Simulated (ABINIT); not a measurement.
# A GW chain in ABINIT: Ca2Ge (Fm-3m), part 2 of 2

How does a plane-wave GW calculation on Ca2Ge (Fm-3m) run from the first input to the gap?

ABINIT 10.8.3; LDA and many-body steps on it, plane waves. Known limits of the many-body steps: not at the basis limit; exchange with frozen shells missing; mesh may overstate the screening; no spin-orbit coupling; coarse k mesh.

So far. Step 2 (Ground state): The gap is direct, at (0.500, 0.500, 0.000). Step 3 (Empty states on the mesh, 2×2×2 mesh, 59 bands): On this mesh the gap is 0.548 eV.

## Step 4: Screening, 2×2×2 mesh, 55 bands, screening to 87.1 eV

The RPA dielectric matrix is built and inverted for each q.

This step: RPA screening on LDA, plane waves, norm-conserving pseudopotentials.

File run.abi:

```
acell 3*1.0 Angstrom
rprim 
  -0.000000000000 3.593705330000 3.593705330000
  3.593705330000 -0.000000000000 3.593705330000
  3.593705330000 3.593705330000 -0.000000000000
ntypat 2
znucl 20 32
natom 3
typat 1 1 2
xred 
  0.750000000000 0.750000000000 0.750000000000
  0.250000000000 0.250000000000 0.250000000000
  0.000000000000 0.000000000000 0.000000000000
pp_dirpath "pseudos"
pseudos "Ca.upf, Ge.upf"
ecut 35
ngkpt 2 2 2
nshiftk 1
shiftk 0 0 0
kptopt 1
chksymbreak 0
istwfk *1
occopt 1
irdwfk 1
optdriver 3
nband 55
ecuteps 3.2
inclvkb 2
awtr 1
symchi 1
indata_prefix "in"
outdata_prefix "out"
tmpdata_prefix "tmp"
```

Launch:

```sh
$ OMP_NUM_THREADS=1 mpirun -n 4 abinit run.abi > log
```

Numbers of over 12 decimals in the logs are rounded to 6 here.

What it wrote:

```text
.Version 10.8.3 of ABINIT. v10.8.2 released Aug 2026.

 Symmetries : space group Fm -3 m (#225); Bravais cF (face-center cubic)
[... echo of the input left out ...]
== DATASET  1 ==================================================================
-   mpi_nproc: 4, omp_nthreads: 1 (-1 if OMP is not activated)

--- !DatasetInfo
iteration_state: {dtset: 1, }
dimensions: {natom: 3, nkpt: 3, mband: 55, nsppol: 1, nspinor: 1, nspden: 1, mpw: 6230, }
cutoff_energies: {ecut:  35.0, pawecutdg:  -1.0, }
electrons: {nelect:   3.40000000E+01, charge:   0.00000000E+00, occopt:   1.00000000E+00, tsmear:   1.00000000E-02, }

 SCREENING: Calculation of the susceptibility and dielectric matrices

 Based on a program developped by R.W. Godby, V. Olevano, G. Onida, and L. Reining.
 Incorporated in ABINIT by V. Olevano, G.-M. Rignanese, and M. Torrent.
.Using double precision arithmetic ; gwpc =  8

[... cell and pseudopotentials left out ...]
--------------------------------------------------------------------------------

 ==== K-mesh for the wavefunctions ====
 Number of points in the irreducible wedge :     3
[... list of points left out ...]
 Together with 48 symmetry operations and time-reversal symmetry
 yields     8 points in the full Brillouin Zone.

 ==== Q-mesh for the screening function ====
 Number of points in the irreducible wedge :     3
[... list of points left out ...]
 Together with 48 symmetry operations and time-reversal symmetry
 yields     8 points in the full Brillouin Zone.

 setmesh: FFT mesh size selected  =    36x   36x   36
          total number of points  =        46656

 vcoul_init : cutoff-mode = AUXILIARY_FUNCTION
 q-points for optical limit:   1
     1)      0.000010    0.000020    0.000030

- screening: taking advantage of time-reversal symmetry
- Maximum band index for partially occupied states nbvw = 17
- Remaining bands to be divided among processors   nbcw = 38
- Number of bands treated by each node ~9

 Number of electrons calculated from density =   34.0000; Expected =   34.0000
 average of density, n =  0.054278
 r_s =    1.6384
 omega_plasma =   22.4734 [eV]

 calculating chi0 at frequencies [eV] :
  1    0.000000E+00    0.000000E+00
  2    0.000000E+00    2.247336E+01

--------------------------------------------------------------------------------
  q-point number  1        q = ( 0.000000, 0.000000, 0.000000) [r.l.u.]
--------------------------------------------------------------------------------
[... chi0 elements left out ...]
 For q-point:  0.000010 0.000020 0.000030
  dielectric constant =  63.6396
  dielectric constant without local fields =  84.3788

  Average fulfillment of the sum rule on Im[epsilon] for q-point    1 :     38.70  [%]
[... wings left out ...]
  q-point number  2        q = ( 0.500000, 0.000000, 0.000000) [r.l.u.]
--------------------------------------------------------------------------------
[... chi0 elements left out ...]
  Average fulfillment of the sum rule on Im[epsilon] for q-point    2 :     45.79  [%]

 [... 1 further q-points ...]
```

Run time: 8.5 s. Hardware: 4 MPI ranks of Arm Neoverse N1, shared host; peak memory 0.67 GiB.

Numbers from this step:

```yaml
eps_infinity_with_local_fields_on_this_mesh_along_the_program_s_q_direction: 63.64
the_same_without_local_fields: 84.38
plasma_frequency: 22.47 eV
plane_waves_in_the_screening_matrix: 169
```

Local fields lower ε∞ by 25 %. On a Γ-centred mesh this coarse the value itself is usually too large, while a short band sum pulls it down.

## Step 5: Self-energy, 2×2×2 mesh, 55 bands, screening to 87.1 eV

The self-energy is evaluated for the states that the input lists, and the levels follow from it, in one-shot runs by the linearised quasiparticle equation.

This step: G0W0 on LDA, plane waves, norm-conserving pseudopotentials.

Edit run.abi of step 4 so:

```diff
@@ -24,8 +24,17 @@
 irdwfk 1
-optdriver 3
+optdriver 4
 nband 55
+gwcalctyp 0
+ecutsigx 35
+symsigma 1
+nkptgw 2
+kptgw 
+  0.5000000000 0.5000000000 0.0000000000
+  0.0000000000 0.0000000000 0.0000000000
+bdgw 
+  16 19
+  15 20
 ecuteps 3.2
-inclvkb 2
-awtr 1
-symchi 1
+irdscr 1
+ppmodel 1
 indata_prefix "in"
```

What it wrote:

```text
.Version 10.8.3 of ABINIT. v10.8.2 released Aug 2026.

 Symmetries : space group Fm -3 m (#225); Bravais cF (face-center cubic)
[... echo of the input left out ...]
== DATASET  1 ==================================================================
-   mpi_nproc: 4, omp_nthreads: 1 (-1 if OMP is not activated)

--- !DatasetInfo
iteration_state: {dtset: 1, }
dimensions: {natom: 3, nkpt: 3, mband: 55, nsppol: 1, nspinor: 1, nspden: 1, mpw: 6230, }
cutoff_energies: {ecut:  35.0, pawecutdg:  -1.0, }
electrons: {nelect:   3.40000000E+01, charge:   0.00000000E+00, occopt:   1.00000000E+00, tsmear:   1.00000000E-02, }

 SIGMA: Calculation of the GW corrections

 Based on a program developped by R.W. Godby, V. Olevano, G. Onida, and L. Reining.
 Incorporated in ABINIT by V. Olevano, G.-M. Rignanese, and M. Torrent.
.Using double precision arithmetic ; gwpc =  8

[... cell and pseudopotentials left out ...]
--------------------------------------------------------------------------------

 ==== K-mesh for the wavefunctions ====
 Number of points in the irreducible wedge :     3
[... list of points left out ...]
 Together with 48 symmetry operations and time-reversal symmetry
 yields     8 points in the full Brillouin Zone.

 ==== Q-mesh for screening function ====
 Number of points in the irreducible wedge :     3
[... list of points left out ...]
 Together with 48 symmetry operations and time-reversal symmetry
 yields     8 points in the full Brillouin Zone.

 vcoul_init : cutoff-mode = AUXILIARY_FUNCTION
 q-points for optical limit:   1
     1)      0.000010    0.000020    0.000030
 setmesh: FFT mesh size selected  =    54x   54x   54
          total number of points  =       157464

 Number of electrons calculated from density =   34.0000; Expected =   34.0000
 average of density, n =  0.054278
 r_s =    1.6384
 omega_plasma =   22.4734 [eV]

 === KS Band Gaps ===
  >>>> For spin  1
   Minimum direct gap =   0.5482 [eV], located at k-point      :   0.5000  0.5000  0.0000
   Fundamental gap    =   0.5482 [eV], Top of valence bands at :   0.5000  0.5000  0.0000
                                       Bottom of conduction at :   0.5000  0.5000  0.0000
 SIGMA fundamental parameters:
 PLASMON POLE MODEL  1
 number of plane-waves for SigmaX                 6183
 number of plane-waves for SigmaC and W            169
 number of plane-waves for wavefunctions          6183
 number of bands                                    55
 number of independent spin polarizations            1
 number of spinorial components                      1
 number of k-points in IBZ                           3
 number of q-points in IBZ                           3
 number of symmetry operations                      48
 number of k-points in BZ                            8
 number of q-points in BZ                            8
 number of frequencies for dSigma/dE                 9
 frequency step for dSigma/dE [eV]                0.25
 number of omega for Sigma on real axis              0
 max omega for Sigma on real axis  [eV]           0.00
 zcut for avoiding poles [eV]                     0.10

 EPSILON^-1 parameters (SCR file):
 dimension of the eps^-1 matrix on file            169
 dimension of the eps^-1 matrix used               169
 number of plane-waves for wavefunctions          6183
 number of bands                                    55
 number of q-points in IBZ                           3
 number of frequencies                               2
 number of real frequencies                          1
 number of imag frequencies                          1

 matrix elements of self-energy operator (all in [eV])

 Perturbative Calculation

--- !SelfEnergy_ee
iteration_state: {dtset: 1, }
kpoint     : [   0.500,    0.500,    0.000, ]
spin       : 1
KS_gap     :    0.548
QP_gap     :    1.139
Delta_QP_KS:    0.591
data: !SigmaeeData |
     Band     E0 <VxcDFT>   SigX SigC(E0)      Z dSigC/dE  Sig(E)    E-E0       E
       16   3.440 -10.703 -12.366   1.777   0.773  -0.294 -10.615   0.088   3.528
       17   3.440 -10.703 -12.366   1.777   0.773  -0.294 -10.615   0.088   3.528
       18   3.988  -8.170  -3.892  -3.413   0.785  -0.273  -7.490   0.679   4.667
       19   5.084 -10.729  -5.225  -3.867   0.776  -0.289  -9.459   1.270   6.353

--- !SelfEnergy_ee
iteration_state: {dtset: 1, }
kpoint     : [   0.000,    0.000,    0.000, ]
spin       : 1
KS_gap     :    1.561
QP_gap     :    1.852
Delta_QP_KS:    0.291
data: !SigmaeeData |
     Band     E0 <VxcDFT>   SigX SigC(E0)      Z dSigC/dE  Sig(E)    E-E0       E
       15   3.044 -10.949 -11.991   1.525   0.771  -0.298 -10.577   0.372   3.416
       16   3.044 -10.949 -11.991   1.525   0.771  -0.298 -10.577   0.372   3.416
       17   3.044 -10.949 -11.991   1.525   0.771  -0.298 -10.577   0.372   3.416
       18   4.606  -9.138  -4.890  -3.404   0.785  -0.273  -8.475   0.663   5.269
       19   5.251 -11.827  -5.754  -4.051   0.771  -0.297 -10.269   1.558   6.810
       20   5.251 -11.827  -5.754  -4.051   0.771  -0.297 -10.269   1.558   6.810

== END DATASET(S) ==============================================================
================================================================================

 -outvars: echo values of variables after computation  --------
           etotal      0.0000000000E+00
            nband          55
             nkpt           3
          spgroup         225
 [... the other variables as echoed above ...]

 Calculation completed.
```

Run time: 6.5 s. Hardware: 4 MPI ranks; peak memory 0.75 GiB.

Numbers from this step:

```yaml
g0w0_gap_on_the_points_computed: 1.139 eV
starting_gap_on_the_mesh: 0.5483 eV
k_of_the_valence_top: 0.5, 0.5, 0
k_of_the_conduction_bottom: 0.5, 0.5, 0
z_at_the_valence_top: 0.773
z_at_the_conduction_bottom: 0.785
least_direct_g0w0_gap_on_the_computed_points: 1.139 eV
```

The gap on the mesh goes from 0.55 eV to 1.14 eV, a correction of +0.59 eV.

Limits: finite bands, cutoff and mesh; exchange with frozen shells missing; no spin-orbit coupling; coarse k mesh. v1 is the top filled band, c1 the lowest empty one. The levels before and after the correction (eV, zero at the valence-band top of each column):

|  | conduction bottom | valence top |
| --- | --- | --- |
| Kohn-Sham | 0.55 | 0.00 |
| G0W0 | 1.14 | 0.00 |

|  | level | energy (eV) |
| --- | --- | --- |
| Kohn-Sham | (0.5 0.5 0) v2-v1 | 0.000 |
| Kohn-Sham | (0.5 0.5 0) c1 | 0.548 |
| Kohn-Sham | (0.5 0.5 0) c2 | 1.644 |
| G0W0 | (0.5 0.5 0) v2-v1 | 0.000 |
| G0W0 | (0.5 0.5 0) c1 | 1.139 |
| G0W0 | (0.5 0.5 0) c2 | 2.825 |

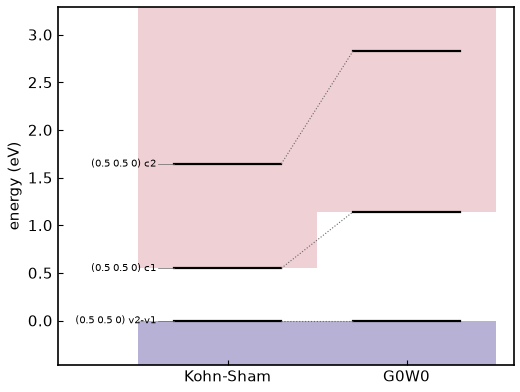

Levels before and after the correction. Shaded: valence and conduction bands.

## Step 6: Where the time went

Times are wall times on 4 MPI ranks of Arm Neoverse N1, shared host, good to a factor of about two.

| step | time | share | memory (GiB) |
| --- | --- | --- | --- |
| ground state | 58 s | 58 % | 0.4 |
| empty states on the mesh | 27 s | 27 % | 0.3 |
| screening | 8.5 s | 8 % | 0.67 |
| self-energy | 6.5 s | 7 % | 0.75 |

## Step 7: Results

```yaml
lda_gap: 0.55 eV, direct
g0w0_gap_on_the_mesh: 1.14 eV
gw_settings: 2×2×2 mesh, 55 bands, screening to 87.1 eV, Godby-Needs plasmon pole
known_limits: not at the basis limit; exchange with frozen shells missing; mesh may overstate the screening; no spin-orbit coupling; coarse k mesh
```

What this shows: G0W0 moves the gap on the mesh from 0.55 eV to 1.14 eV (+0.59 eV), with Z of 0.77 and 0.79 at the edges. Local fields lower the RPA ε∞ on this mesh from 84.38 to 63.64; a Γ-centred mesh this coarse tends to raise both, most where the direct gap is narrow, while a short band sum lowers them. Only 2 of the mesh's irreducible points were corrected, so a valley elsewhere could overtake. The dearest step here is «ground state». Bands and cutoff are finite, so the gap is not at the basis limit. The miss can reach some tenths of an eV and take either sign; the mesh is an error of its own. In the G0W0 run levels were corrected at 2 k points alone, so a gap called «on the mesh» is the least over those, and an edge elsewhere would be missed. The 2×2×2 mesh is coarse for this cell, which bears on the long-range parts of exchange and screening. The norm-conserving file of at least one element keeps a d shell over frozen s and p shells of the same row. Exchange with those shells is missing from the self-energy, an error of 0.3 to 0.9 eV in cases checked, whose sign depends on which edge lies on those atoms. The RPA ε∞ on this mesh reaches over 25; with a narrow direct gap a coarse mesh can overstate it, and the correction is then too small. The many-body steps are scalar-relativistic: spin-orbit coupling is not in them.

[Paths, hosts, dates, memory and timing lines, banners, echoed tables and standing remarks are left out of the program output.]

[Logs are printed without paths, hosts, clocks, repeated set-up lines and the standing remarks that a program may print on its own settings, such as how far it seeks lower states.]

[Runs of the session that timed out or met a known fault of the program may be left out.]

[Hosts, paths, dates, database ids (printed as entryN), source tags and the programs' standing remarks are cut or masked in the printed files.]

[G0W0 gaps are taken among the corrected bands and points alone; a level outside them can change the order at an edge.]

[Where the unnamed code stands beside ABINIT at settings called matched, ABINIT's density can come from a denser mesh and the files from another edition; pairs whose starting gaps differed by over 0.03 eV were left out, so agreement reads better than it is.]
